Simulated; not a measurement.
# Migration path: H_i in AlH₃

An H interstitial in AlH₃ (R3̄c), in a supercell of 64 atoms. A path for an H atom between two relaxed sites was found by the nudged elastic band method with five images, the highest of which climbs to the saddle (r²SCAN). Points are images; the line only guides the eye.

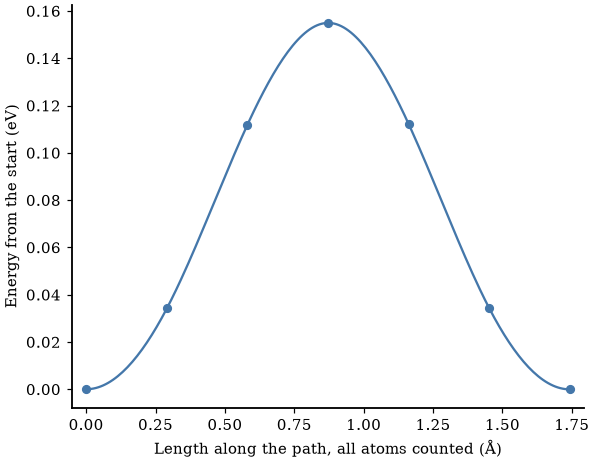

The barrier is 0.15 eV, the same both ways to within 0.01 eV. At the highest image the moving H atom is 0.76 Å from its nearest neighbour, an H atom, against 0.77 Å at the start. With an assumed attempt frequency of 10¹³ per second, that means about 2.5 × 10¹⁰ hops per second at 300 K. Whether AlH₃ takes this structure at room conditions isn't tested here.

Unless a measurement is named, the values are calculated.

Run time: 13 min on 4 threads of Arm Neoverse V1, shared host (nudged elastic band, r2SCAN, spin-polarised, Al16H49, 65 atoms, k-mesh 1×1×1, cutoff 500 eV).
